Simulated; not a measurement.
# BN: biaxial against axial strain, part 2 of 3

Aim: for BN, map the energy over biaxial and axial strain.

DFT PBE, scalar-relativistic, plane waves, PAW. The steps go on from the part before.

## Step 14: p = -0.040, q = -0.080

input.yaml reads:

```yaml
crystal:
  lattice:
    - [2.4517820176, 0.0, 0.0]
    - [-1.2258910088, 2.1233055118, 0.0]
    - [0.0, 0.0, 3.8887066]
  atoms:
    - { symbol: B, position: [0.6666666667, 0.3333333333, 0.999724] }
    - { symbol: B, position: [0.3333333333, 0.6666666667, 0.499724] }
    - { symbol: "N", position: [0.6666666667, 0.3333333333, 0.625276] }
    - { symbol: "N", position: [0.3333333333, 0.6666666667, 0.125276] }
basis:
  ecutwfc: 420
kpoints:
  mp_grid: { grid: [12, 12, 6] }
hamiltonian:
  xc: pbe
scf:
  occupations: { method: gaussian, width: 0.05 }
output:
  forces: true
  stress: true
  eigenvalues: true
```

On the command line:

```bash
$ dft run input.yaml --threads 1 --pin off --max-ram 2560MiB --backend cpu --events-out ev --progress --plain --runs-dir out
```

What it wrote, shortened:

```text
[...]
SCF converged after 6 iterations
Free energy (F): -1083.545206 eV
[...]
E sigma→0 (E₀):  -1083.545206 eV
Fermi energy:    16.535483 eV
[...]
--- Forces (eV/Å), atoms counted from 1 ---
  atom   1  B      0.00000000     0.00000000     0.44330792
  atom   2  B     -0.00000000    -0.00000000     0.44330792
  atom   3  N      0.00000000    -0.00000000    -0.44330682
  atom   4  N      0.00000000     0.00000000    -0.44330682
[...]
--- Stress (GPa, compression-positive) ---
       63.409842      -0.000000       0.000000
        0.000000      63.409842       0.000000
       -0.000000       0.000000     126.227956
  P = ⅓ Tr σ = 84.3492 GPa (843.492 kbar)
--- Band table (eV; the first three rows and the last of 76) ---
  k-point 0: bands = ["-8.2858", "-2.9582", "1.6940", "11.1405", "11.1405", "13.7967", "13.9962", "13.9962", "22.5813", "22.5813", "24.5778", "24.7275"]
[...]
```

Run time: 1.8 s. Hardware: 1 thread of Intel Xeon Platinum 8259CL at 2.50GHz (Skylake/Cascade Lake), shared host; peak memory 0.35 GiB.

## Step 15: Point p = -0.040, q = 0.000

input.yaml: that of step 14 with these lines changed.

```diff
@@ -4,3 +4,3 @@
     - [-1.2258910088, 2.1233055118, 0.0]
-    - [0.0, 0.0, 3.8887066]
+    - [0.0, 0.0, 4.226855]
   atoms:
@@ -22 +22,5 @@
   eigenvalues: true
+  write_density: true
+  write_potential: true
+  elf: true
+  volumetric_format: npy
```

On the command line:

```bash
$ dft run input.yaml --threads 1 --pin off --max-ram 2560MiB --backend cpu --events-out ev --progress --plain --runs-dir out
```

What it wrote, shortened:

```text
[...]
SCF converged after 6 iterations
Free energy (F): -1084.201378 eV
[...]
E sigma→0 (E₀):  -1084.201378 eV
Fermi energy:    15.044270 eV
[...]
--- Forces (eV/Å), atoms counted from 1 ---
  atom   1  B      0.00000000     0.00000000    -0.17629892
  atom   2  B      0.00000000    -0.00000000    -0.17629892
  atom   3  N     -0.00000000    -0.00000000     0.17628960
  atom   4  N      0.00000000     0.00000000     0.17628960
[...]
--- Stress (GPa, compression-positive) ---
       51.554097       0.000000      -0.000000
        0.000000      51.554097       0.000000
        0.000000       0.000000       4.865738
  P = ⅓ Tr σ = 35.9913 GPa (359.913 kbar)
--- Band table (eV; the first three rows and the last of 76) ---
  k-point 0: bands = ["-8.7302", "-4.6178", "0.8183", "10.6179", "10.6179", "12.0664", "12.5913", "12.5913", "20.1925", "21.6596", "21.6596", "23.8594"]
[...]
```

Run time: 2.6 s. Hardware: 1 thread of Intel Xeon Platinum 8259CL at 2.50GHz (Skylake/Cascade Lake), shared host; peak memory 0.36 GiB.

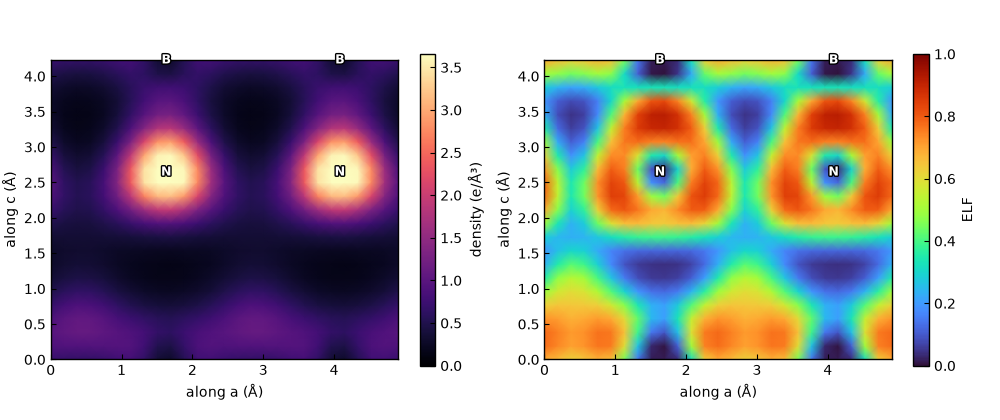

Density (left) and ELF (right) in a lattice plane of the grid's cell (edges 2.45 and 4.23 Å, at 0.333 of the third edge), which holds B and N. Only atoms in the plane are labelled. Both are smooth fields of the valence electrons: close to the nuclei they are not physical.

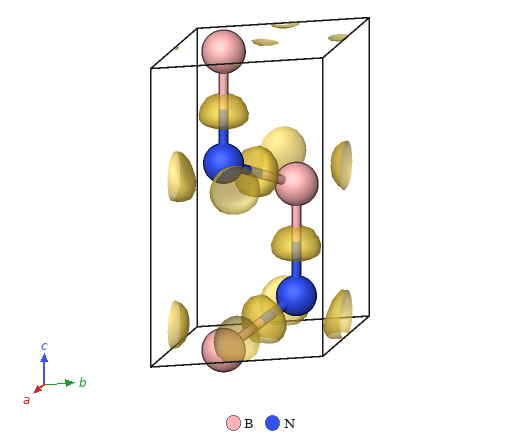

Surface of ELF = 0.85, drawn in one cell.

Outside the cores ELF peaks at 0.92 on the B–N line, 0.7 Å from B.

## Step 16: Point p = -0.040, q = 0.080

input.yaml: that of step 15 with these lines changed.

```diff
@@ -4,3 +4,3 @@
     - [-1.2258910088, 2.1233055118, 0.0]
-    - [0.0, 0.0, 4.226855]
+    - [0.0, 0.0, 4.5650034]
   atoms:
@@ -22,5 +22 @@
   eigenvalues: true
-  write_density: true
-  write_potential: true
-  elf: true
-  volumetric_format: npy
```

On the command line:

```bash
$ dft run input.yaml --threads 1 --pin off --max-ram 2560MiB --backend cpu --events-out ev --progress --plain --runs-dir out
```

What it wrote, shortened:

```text
Warning: RAYON_NUM_THREADS=1 ignored (pool sized by the plan → 1); use --threads N
[...]
Pseudopotentials: kind: paw
Pseudopotential: B, paw, valence charge 3, recommended cutoff 420 eV (normal), B.paw
Pseudopotential: N, paw, valence charge 5, recommended cutoff 420 eV (normal), N.paw
Functional definition: PBE
[...]
Crystal: 4 atoms, lattice volume = 23.765 Å³
[...]
  atom   3  N      0.00000000    -0.00000000    -0.51489746
  atom   4  N      0.00000000     0.00000000    -0.51489746
[...]
--- Stress (GPa, compression-positive) ---
       43.298481      -0.000000      -0.000000
       -0.000000      43.298481       0.000000
       -0.000000       0.000000     -62.779072
  P = ⅓ Tr σ = 7.9393 GPa (79.393 kbar)
--- Band table (eV; the first three rows and the last of 76) ---
  k-point 0: bands = ["-9.1550", "-6.0352", "0.1935", "10.1029", "10.1029", "10.3746", "11.4587", "11.4587", "16.1690", "20.8213", "20.8213", "23.1703"]
[...]
```

Run time: 1.9 s. Hardware: 1 thread of Intel Xeon Platinum 8259CL at 2.50GHz (Skylake/Cascade Lake), shared host; peak memory 0.35 GiB.

## Step 17: Point p = 0.000, q = -0.040

input.yaml: that of step 16 with these lines changed.

```diff
@@ -2,5 +2,5 @@
   lattice:
-    - [2.4517820176, 0.0, 0.0]
-    - [-1.2258910088, 2.1233055118, 0.0]
-    - [0.0, 0.0, 4.5650034]
+    - [2.5539396017, 0.0, 0.0]
+    - [-1.2769698009, 2.2117765748, 0.0]
+    - [0.0, 0.0, 4.0577808]
   atoms:
```

On the command line:

```bash
$ dft run input.yaml --threads 1 --pin off --max-ram 2560MiB --backend cpu --events-out ev --progress --plain --runs-dir out
```

What it wrote, shortened:

```text
[...]
SCF converged after 6 iterations
Free energy (F): -1084.353192 eV
[...]
E sigma→0 (E₀):  -1084.353192 eV
Fermi energy:    14.463919 eV
[...]
--- Forces (eV/Å), atoms counted from 1 ---
  atom   1  B     -0.00000000     0.00000000     0.18307049
  atom   2  B      0.00000000    -0.00000000     0.18307049
  atom   3  N      0.00000000    -0.00000000    -0.18306891
  atom   4  N      0.00000000     0.00000000    -0.18306891
[...]
--- Stress (GPa, compression-positive) ---
        2.896244      -0.000000      -0.000000
       -0.000000       2.896244      -0.000000
       -0.000000      -0.000000      46.292593
  P = ⅓ Tr σ = 17.3617 GPa (173.617 kbar)
--- Band table (eV; the first three rows and the last of 76) ---
  k-point 0: bands = ["-8.9319", "-4.2686", "0.7285", "9.3062", "9.3062", "11.6236", "11.8179", "11.8179", "19.9463", "19.9463", "20.9049", "21.7723"]
[...]
```

It took 1.9 s on 1 thread of Intel Xeon Platinum 8259CL at 2.50GHz (Skylake/Cascade Lake), shared host; peak memory 0.36 GiB.

## Step 18: At p = 0.000, q = 0.040

input.yaml: that of step 17 with these lines changed.

```diff
@@ -4,3 +4,3 @@
     - [-1.2769698009, 2.2117765748, 0.0]
-    - [0.0, 0.0, 4.0577808]
+    - [0.0, 0.0, 4.3959292]
   atoms:
```

On the command line:

```bash
$ dft run input.yaml --threads 1 --pin off --max-ram 2560MiB --backend cpu --events-out ev --progress --plain --runs-dir out
```

What it wrote, shortened:

```text
[...]
SCF converged after 6 iterations
Free energy (F): -1084.370804 eV
[...]
E sigma→0 (E₀):  -1084.370804 eV
Fermi energy:    13.149153 eV
[...]
--- Forces (eV/Å), atoms counted from 1 ---
  atom   1  B      0.00000000     0.00000000     0.17258790
  atom   2  B     -0.00000000    -0.00000000     0.17258790
  atom   3  N     -0.00000000    -0.00000000    -0.17258593
  atom   4  N      0.00000000     0.00000000    -0.17258593
[...]
--- Stress (GPa, compression-positive) ---
       -1.795028      -0.000000       0.000000
       -0.000000      -1.795028       0.000000
        0.000000       0.000000     -35.356541
  P = ⅓ Tr σ = -12.9822 GPa (-129.822 kbar)
--- Band table (eV; the first three rows and the last of 76) ---
  k-point 0: bands = ["-9.3085", "-5.7173", "0.0183", "8.8328", "8.8328", "10.1602", "10.5835", "10.5835", "17.6039", "19.1055", "19.1055", "20.2561"]
[...]
```

Run time: 2.1 s. Hardware: 1 thread of Intel Xeon Platinum 8259CL at 2.50GHz (Skylake/Cascade Lake), shared host; peak memory 0.36 GiB.

## Step 19: Point p = 0.040, q = -0.080

input.yaml: that of step 18 with these lines changed.

```diff
@@ -2,5 +2,5 @@
   lattice:
-    - [2.5539396017, 0.0, 0.0]
-    - [-1.2769698009, 2.2117765748, 0.0]
-    - [0.0, 0.0, 4.3959292]
+    - [2.6560971858, 0.0, 0.0]
+    - [-1.3280485929, 2.3002476378, 0.0]
+    - [0.0, 0.0, 3.8887066]
   atoms:
```

On the command line:

```bash
$ dft run input.yaml --threads 1 --pin off --max-ram 2560MiB --backend cpu --events-out ev --progress --plain --runs-dir out
```

What it wrote, shortened:

```text
[...]
SCF converged after 6 iterations
Free energy (F): -1083.743182 eV
[...]
E sigma→0 (E₀):  -1083.743182 eV
Fermi energy:    13.952291 eV
[...]
--- Forces (eV/Å), atoms counted from 1 ---
  atom   1  B     -0.00000000     0.00000000     0.92823480
  atom   2  B      0.00000000    -0.00000000     0.92823480
  atom   3  N      0.00000000    -0.00000000    -0.92822696
  atom   4  N     -0.00000000     0.00000000    -0.92822696
[...]
--- Stress (GPa, compression-positive) ---
      -31.611977       0.000000       0.000000
        0.000000     -31.611977       0.000000
        0.000000       0.000000      93.969373
  P = ⅓ Tr σ = 10.2485 GPa (102.485 kbar)
--- Band table (eV; the first three rows and the last of 76) ---
  k-point 0: bands = ["-9.1476", "-3.9705", "0.7595", "8.1363", "8.1363", "10.9167", "11.2567", "11.2567", "18.3183", "18.4839", "18.4839", "20.5030"]
[...]
```

Run time: 2 s. Hardware: 1 thread of Intel Xeon Platinum 8259CL at 2.50GHz (Skylake/Cascade Lake), shared host; peak memory 0.36 GiB.

## Step 20: p = 0.040, q = 0.000

input.yaml: that of step 19 with these lines changed.

```diff
@@ -4,3 +4,3 @@
     - [-1.3280485929, 2.3002476378, 0.0]
-    - [0.0, 0.0, 3.8887066]
+    - [0.0, 0.0, 4.226855]
   atoms:
```

On the command line:

```bash
$ dft run input.yaml --threads 1 --pin off --max-ram 2560MiB --backend cpu --events-out ev --progress --plain --runs-dir out
```

What it wrote, shortened:

```text
[...]
SCF converged after 6 iterations
Free energy (F): -1084.258893 eV
[...]
E sigma→0 (E₀):  -1084.258893 eV
Fermi energy:    12.641943 eV
[...]
--- Forces (eV/Å), atoms counted from 1 ---
  atom   1  B      0.00000000     0.00000000     0.00696107
  atom   2  B      0.00000000    -0.00000000     0.00696107
  atom   3  N      0.00000000    -0.00000000    -0.00695909
  atom   4  N     -0.00000000     0.00000000    -0.00695909
[...]
--- Stress (GPa, compression-positive) ---
      -34.449526       0.000000       0.000000
        0.000000     -34.449526       0.000000
        0.000000      -0.000000      -4.521612
  P = ⅓ Tr σ = -24.4736 GPa (-244.736 kbar)
--- Band table (eV; the first three rows and the last of 76) ---
  k-point 0: bands = ["-9.4794", "-5.4126", "-0.0941", "7.7139", "7.7139", "9.7415", "9.9305", "9.9305", "17.6107", "17.6107", "17.6903", "18.9790"]
[...]
```

Wall time 2 s (1 thread of Intel Xeon Platinum 8259CL at 2.50GHz (Skylake/Cascade Lake), shared host); peak memory 0.36 GiB.

## Step 21: Point p = 0.040, q = 0.080

input.yaml: that of step 20 with these lines changed.

```diff
@@ -4,3 +4,3 @@
     - [-1.3280485929, 2.3002476378, 0.0]
-    - [0.0, 0.0, 4.226855]
+    - [0.0, 0.0, 4.5650034]
   atoms:
```

On the command line:

```bash
$ dft run input.yaml --threads 1 --pin off --max-ram 2560MiB --backend cpu --events-out ev --progress --plain --runs-dir out
```

What it wrote, shortened:

```text
[...]
SCF converged after 6 iterations
Free energy (F): -1083.814990 eV
[...]
E sigma→0 (E₀):  -1083.814990 eV
Fermi energy:    11.479497 eV
[...]
--- Forces (eV/Å), atoms counted from 1 ---
  atom   1  B     -0.00000000     0.00000000     0.41701660
  atom   2  B      0.00000000    -0.00000000     0.41701660
  atom   3  N      0.00000000    -0.00000000    -0.41701479
  atom   4  N     -0.00000000     0.00000000    -0.41701479
[...]
--- Stress (GPa, compression-positive) ---
      -34.706194       0.000000       0.000000
        0.000000     -34.706194      -0.000000
        0.000000      -0.000000     -58.790309
  P = ⅓ Tr σ = -42.7342 GPa (-427.342 kbar)
--- Band table (eV; the first three rows and the last of 76) ---
  k-point 0: bands = ["-9.8028", "-6.6740", "-0.6784", "7.2840", "7.2840", "8.5046", "8.8453", "8.8453", "15.1613", "16.8419", "16.8419", "17.0920"]
[...]
```

Wall time 2.1 s (1 thread of Intel Xeon Platinum 8259CL at 2.50GHz (Skylake/Cascade Lake), shared host); peak memory 0.37 GiB.

## Step 22: p = 0.080, q = -0.040

input.yaml: that of step 21 with these lines changed.

```diff
@@ -2,5 +2,5 @@
   lattice:
-    - [2.6560971858, 0.0, 0.0]
-    - [-1.3280485929, 2.3002476378, 0.0]
-    - [0.0, 0.0, 4.5650034]
+    - [2.7582547698, 0.0, 0.0]
+    - [-1.3791273849, 2.3887187008, 0.0]
+    - [0.0, 0.0, 4.0577808]
   atoms:
@@ -22 +22,5 @@
   eigenvalues: true
+  write_density: true
+  write_potential: true
+  elf: true
+  volumetric_format: npy
```

On the command line:

```bash
$ dft run input.yaml --threads 1 --pin off --max-ram 2560MiB --backend cpu --events-out ev --progress --plain --runs-dir out
```

What it wrote, shortened:

```text
[...]
SCF converged after 6 iterations
Free energy (F): -1083.598095 eV
[...]
E sigma→0 (E₀):  -1083.598095 eV
Fermi energy:    12.000517 eV
[...]
--- Forces (eV/Å), atoms counted from 1 ---
  atom   1  B      0.00000000     0.00000000     0.15488537
  atom   2  B      0.00000000    -0.00000000     0.15488537
  atom   3  N      0.00000000    -0.00000000    -0.15487772
  atom   4  N     -0.00000000     0.00000000    -0.15487772
[...]
--- Stress (GPa, compression-positive) ---
      -57.020056       0.000000       0.000000
       -0.000000     -57.020056      -0.000000
       -0.000000      -0.000000      30.159957
  P = ⅓ Tr σ = -27.9601 GPa (-279.601 kbar)
--- Band table (eV; the first three rows and the last of 76) ---
  k-point 0: bands = ["-9.6691", "-5.1533", "-0.1155", "6.7147", "6.7147", "9.1097", "9.4595", "9.4595", "15.4427", "16.3236", "16.3236", "17.2548"]
[...]
```

Run time: 2.8 s. Hardware: 1 thread of Intel Xeon Platinum 8259CL at 2.50GHz (Skylake/Cascade Lake), shared host; peak memory 0.36 GiB.

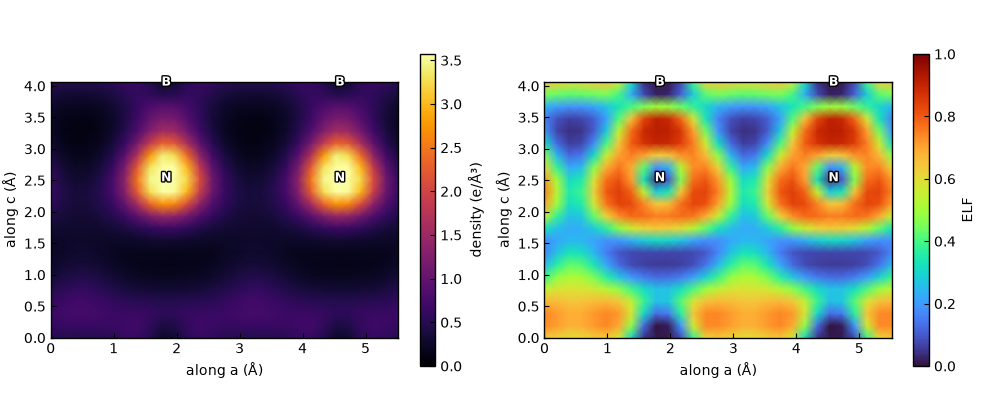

Density (left) and ELF (right) in a lattice plane of the grid's cell (edges 2.76 and 4.06 Å, at 0.333 of the third edge), which holds B and N. Only atoms in the plane are labelled. Both are smooth fields of the valence electrons: close to the nuclei they are not physical.

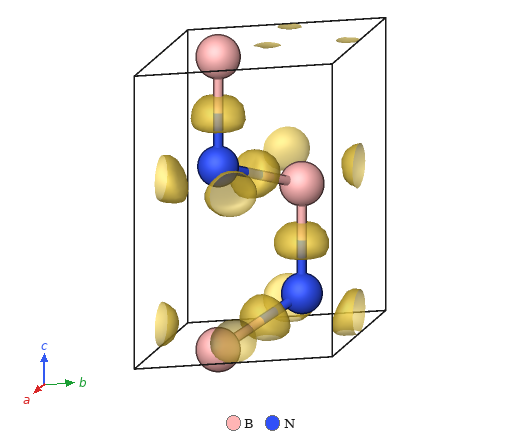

Surface of ELF = 0.85, drawn in one cell.

Maxima of ELF outside the ion cores: 0.93 on the B–N line, 0.7 Å from B; 0.92 on the N–B line, 0.8 Å from N.

(Part 2 of 3 ends here.)
